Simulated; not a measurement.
# CeSb: parallel and opposed starts, part 2 of 2

Does CeSb prefer parallel or opposed moments?

Plane-wave spin-polarised DFT; first run at PBE with U = 6 eV on Ce f; each input names its own settings.

So far, largest site moment (μB): step 2 (run 1 (ferro +)) 0.993; step 3 (order 2, typed as antiferro q=(0,1/2,1/2) +−) 1.00.

The database entry behind the starting cell differs from later determinations by our own check (about 0.3 % short), so it need not match the best structure at ambient conditions.

In doubt: a part-filled 4f shell, where there is one, can sit in one of many states (steps 4, 5), so energies may not be the lowest and differences between runs may mislead; couplings from runs with rigid moments are approximate, which bears on exchange couplings and what follows from them; derivatives with an open 4f shell can jump between states (in some of the runs), which bears on exchange couplings and what follows from them.

## (4) Start 3: antiferro q=(0,0,1/2) +−

Level of this step: PBE with U = 6 eV on Ce f; plane-wave spin-polarised DFT, collinear, default PAW files, self-consistent single point.

The density is converged from the given moments; the state reached depends on that start.

To compare like with like, the orbital state of the lowest run so far is carried over.

The cell is doubled to 4 atoms to hold this order.

This run holds the same structure in another cell (b 9.050 → 4.525 Å, c 7.837 → 9.050 Å, α 30.0 → 60.0°, β 54.7 → 60.0°).

input.yaml reads:

```yaml
crystal:
  lattice:
    - [0.0, 3.1995, 3.1995]
    - [3.1995, 0.0, 3.1995]
    - [6.399, 6.399, 0.0]
  atoms:
    - { symbol: Ce, position: [0.0, 0.0, 0.0], spin: 1.0 }
    - { symbol: Ce, position: [0.0, 0.0, 0.5], spin: -1.0 }
    - { symbol: Sb, position: [0.5, 0.5, 0.25] }
    - { symbol: Sb, position: [0.5, 0.5, 0.75] }
magnetization:
  spin_polarized: true
kpoints:
  mp_grid: { grid: [12, 12, 6] }
hamiltonian:
  xc: pbe
  hubbard:
    occupation_matrices:
      a0_more:
        matrix:
          - [0.0077, 0.0, 0.0, 0.0, 0.0, 0.0, 0.0]
          - [0.0, 0.0047, 0.0, 0.0, 0.0, -0.0025, 0.0]
          - [0.0, 0.0, 0.0046, 0.0, 0.0, 0.0, 0.0024]
          - [0.0, 0.0, 0.0, 0.0028, 0.0, 0.0, 0.0]
          - [0.0, 0.0, 0.0, 0.0, 0.998, 0.0, 0.0]
          - [0.0, -0.0025, 0.0, 0.0, 0.0, 0.006, 0.0]
          - [0.0, 0.0, 0.0024, 0.0, 0.0, 0.0, 0.0059]
      a0_less:
        matrix:
          - [0.0061, 0.0, 0.0, 0.0, 0.0, 0.0, 0.0]
          - [0.0, 0.0039, 0.0, 0.0, 0.0, -0.0016, 0.0]
          - [0.0, 0.0, 0.0039, 0.0, 0.0, 0.0, 0.0017]
          - [0.0, 0.0, 0.0, 0.0026, 0.0, 0.0, 0.0]
          - [0.0, 0.0, 0.0, 0.0, 0.002, 0.0, 0.0]
          - [0.0, -0.0016, 0.0, 0.0, 0.0, 0.0047, 0.0]
          - [0.0, 0.0, 0.0017, 0.0, 0.0, 0.0, 0.0048]
    sites:
      - { site: 0, l: f, u_eff: 6.0, starting_ns: [{ spin: up, occupation_matrix: a0_more }, { spin: down, occupation_matrix: a0_less }] }
      - { site: 1, l: f, u_eff: 6.0, starting_ns: [{ spin: up, occupation_matrix: a0_less }, { spin: down, occupation_matrix: a0_more }] }
scf:
  occupations: { method: fermi_dirac, width: 0.1 }
  lower_state_search: "off"
checkpoint:
  write: ground.run
  compress: false
  write_wavefunctions: false
  write_every: 100000
```

Run with:

```
$ dft run input.yaml --threads 2 --pin off --max-ram 5120MiB --backend cpu --events-out ev --progress --plain --runs-dir out
```

Numbers of over 12 decimals in the logs are rounded to 6 here.

The log of the run:

```text
[...]
Crystal: 4 atoms, lattice volume = 131.011 Å³
Basis set: ecut = 420 eV, 2503 PW (Γ)
Bands: 34, of which v1, the nominal top of the filled ones, is band 27 counted from 1 (26 counted from 0)
Symmetry: 2 space group operations
k-points: 436 of 864
[...]
Starting moments: Σ|m| = 2 μB on 2 of 4 sites
[...]
k-point 1 ↑: bands = [... 23 lower, 8.7354, 10.3985, 10.5626, 10.5626, 11.7317, 11.7317, 11.8602, 12.6938, ... 15 higher]
  k-point 2 ↑: bands = [... 23 lower, 8.9826, 9.4535, 9.9295, 9.9295, 11.9899, 11.9899, 12.0761, 12.6634, ... 15 higher]
  k-point 435 ↓: bands = [... 23 lower, 8.8542, 8.8596, 9.2804, 9.2827, 11.6450, 11.7885, 13.6747, 13.7238, ... 15 higher]
Occupation matrices written to <dir>
[key lines of the parts left out:]
SCF converged after 13 iterations (11 of them on 34 bands)
Magnetization: 0.0000 μB (27.0000 up, 27.0000 down)
Free energy (F): -26123.464154 eV
Fermi energy:    10.540199 eV
```

Wall time 4.9 min (2 threads of Arm Neoverse N1, shared host); peak memory 3.6 GiB.

Site moment by atom:

```csv
atom,site moment (μB)
Ce1,1.00
Ce2,-1.00
Sb3,0.00
Sb4,0.00
```

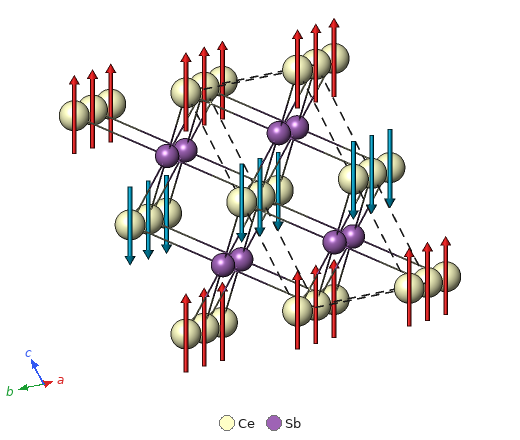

Site moment as arrows, the longest 1.00 μB. Up and down stand for the sign. Arrows give size and sign along the axis of quantisation, drawn up and down the page. The two directions have two colours. Bonds to atoms that aren't drawn are left out. 2×2×1 cells are drawn. Some periodic images of atoms are drawn too.

The run ends antiferromagnetic, with moments up to 1.00 μB, 0.330 meV an atom below the first run in free energy.

## (5) Run 4 (ferro +)

An open shell under U can end in several orbital states, so this order is run again from the occupation matrices of the lowest run so far.

input.yaml, as its differences from that of step 4:

```diff
@@ -4,8 +4,6 @@
     - [3.1995, 0.0, 3.1995]
-    - [6.399, 6.399, 0.0]
+    - [3.1995, 3.1995, 0.0]
   atoms:
     - { symbol: Ce, position: [0.0, 0.0, 0.0], spin: 1.0 }
-    - { symbol: Ce, position: [0.0, 0.0, 0.5], spin: -1.0 }
-    - { symbol: Sb, position: [0.5, 0.5, 0.25] }
-    - { symbol: Sb, position: [0.5, 0.5, 0.75] }
+    - { symbol: Sb, position: [0.5, 0.5, 0.5] }
 magnetization:
@@ -13,3 +11,3 @@
 kpoints:
-  mp_grid: { grid: [12, 12, 6] }
+  mp_grid: { grid: [12, 12, 12] }
 hamiltonian:
@@ -38,3 +36,2 @@
       - { site: 0, l: f, u_eff: 6.0, starting_ns: [{ spin: up, occupation_matrix: a0_more }, { spin: down, occupation_matrix: a0_less }] }
-      - { site: 1, l: f, u_eff: 6.0, starting_ns: [{ spin: up, occupation_matrix: a0_less }, { spin: down, occupation_matrix: a0_more }] }
 scf:
```

The log of the run:

```text
[...]
Crystal: 2 atoms, lattice volume = 65.505 Å³
Basis set: ecut = 420 eV, 1243 PW (Γ)
Bands: 18, of which v1, the nominal top of the filled ones, is band 14 counted from 1 (13 counted from 0)
Symmetry: 8 space group operations
k-points: 280 of 1728
[...]
Starting moments: Σ|m| = 1 μB on 1 of 2 sites
[...]
k-point 1 ↑: bands = [... 10 lower, 7.3705, 10.3670, 10.5455, 10.5455, 11.6470, 11.6470, 11.7830, 12.6672, ... 6 higher]
  k-point 2 ↑: bands = [... 10 lower, 7.3882, 9.4267, 9.9203, 9.9203, 11.9093, 11.9093, 12.0141, 13.2963, ... 6 higher]
  k-point 279 ↓: bands = [... 10 lower, 8.7415, 10.1288, 10.2497, 10.2497, 13.1906, 14.2743, 14.3467, 14.3467, ... 6 higher]
Occupation matrices written to <dir>
[key lines of the parts left out:]
SCF converged after 13 iterations (11 of them on 18 bands)
Magnetization: 1.0132 μB (14.0066 up, 12.9934 down)
Free energy (F): -13061.731418 eV
Fermi energy:    10.538875 eV
```

Elapsed: 86 s, on 2 threads; peak memory 1 GiB.

The run ends ferromagnetic, with moments up to 0.993 μB.

It ends on the same state as the earlier run of this order.

## (6) Energies of the orders

Lowest of the starts tried; no proof of the ground state. Ranking, by row:

```
               typed order        final state  order kept  energy over the lowest (meV an atom)  energy (meV a magnetic atom)  largest moment (μB)  net moment (μB a cell)  atoms
antiferro q=(0,1/2,1/2) +-  antiferromagnetic         yes                                     0                             0                1.002                       0      4
  antiferro q=(0,0,1/2) +-  antiferromagnetic         yes                                 0.166                         0.331                1.002                       0      4
                   ferro +      ferromagnetic         yes                                 0.495                         0.991                0.993                   1.013      2
```

## (7) Check by the couplings

Couplings from a run on the lowest state (rigid moments), the nearest shells, then any above a tenth of the largest J:

```
 pair  distance (Å)  mean J (meV)  range within the shell (meV)
Ce–Ce          4.52       -0.0522                        0.0072
Ce–Ce          6.40       0.00180                             0
Ce–Ce          7.84      -0.00267                             0
Ce–Ce          9.05      -0.00155                             0
Ce–Ce         10.12       -4.8e-4                             0
```

With E = −Σ J e·e over ordered pairs, summed pair by pair out to 11.08 Å, the orders cost (meV a magnetic atom):

| typed order | self-consistent | from the couplings |
| --- | --- | --- |
| antiferro q=(0,1/2,1/2) +- | 0.0 | 0.0 |
| antiferro q=(0,0,1/2) +- | 0.3 | 0.3 |
| ferro + | 1.0 | 1.0 |

## (8) Results

```json
{
  "lowest state found": "antiferromagnetic (typed antiferro q=(0,1/2,1/2) +−)",
  "largest site moment in that state": "1.00 μB",
  "net moment a cell in that state": "0 μB",
  "next state": "antiferromagnetic, 0.331 meV a magnetic atom higher"
}
```

What this shows: Of the runs that finished, the antiferromagnetic state from the start «antiferro q=(0,1/2,1/2) +−» lies lowest, with moments up to 1.00 μB, 0.33 meV a magnetic atom below the next, another antiferromagnetic state. The two lowest states lie so close that the mesh, the functional or spin–orbit coupling could swap them. The moments on Ce change by no more than 1 % between the orders, so they keep their size. The couplings rank the orders as the self-consistent runs do; the largest miss is 0.0209 meV, on an order at 0.331 meV.

To bear in mind: Only free energies at a smearing of 0.1 eV are compared; with states at the Fermi level the differences shift at zero width. Only 3 distinct collinear end states were compared; further patterns, canted and longer-period orders are not in the ranking. The cell is a database entry; whether it is the phase that this substance takes at low temperature was not checked, so the results belong to this structure alone. The program's own search for lower states was off in the run that this rests on. Compounds of Ce, Sm and Yb can be of mixed valence; a U then imposes a local moment that the real crystal need not have. Open f shells have many stationary orbital fillings and no spin–orbit coupling acts here, so the state need not be the lowest and spin-only moments miss the orbital part.

[Logs and program files are shortened in this print: banners, set-up blocks, solver, clock and traceback lines can be left out without a mark of their own.]

[Logs are printed without paths, hosts, clocks, repeated set-up lines and the standing remarks that a program may print on its own settings, such as how far it seeks lower states.]

[Hosts, paths, dates, database ids (printed as entryN), source tags and the programs' standing remarks are cut or masked in the printed files.]

[Where a cell is said to come from a database of computed structures, the database is the Materials Project.]
